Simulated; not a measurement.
# Counting the atoms in a cell of TiCd

TiCd, tetragonal, space group P4/nmm (No. 129), with a = 2.912 Å and c = 9.042 Å. Cell and atoms were relaxed with PBE.

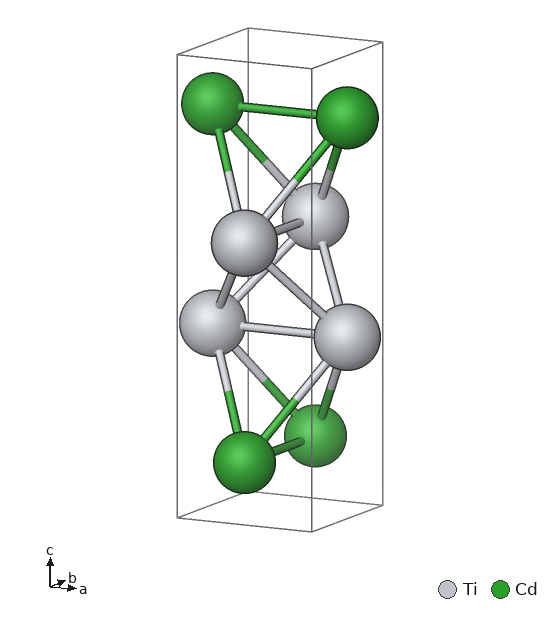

The picture shows more atoms than one cell owns: a corner is shared by eight cells, an edge by four and a face by two. That gives:

```
element      place  drawn  share of each  atoms
     Ti  on a face      4            1/2      2
     Cd  on a face      4            1/2      2
```

So the cell holds 2 Ti and 2 Cd, which is two formula units of TiCd.

Its volume is 76.69 Å³ and the atoms in it weigh 320.56 u, so the density is 320.56 × 1.6605 / 76.69 = 6.94 g/cm³.

The structure is taken as given: this run doesn't tell whether it is the form that the compound takes at room conditions.

Cost of the run (cell relaxation, PBE, TiCd, 4 atoms, k-mesh 13×13×5, cutoff 420 eV): 19 s of wall time on 1 thread of AMD EPYC 9R45 (Zen 5), shared host.
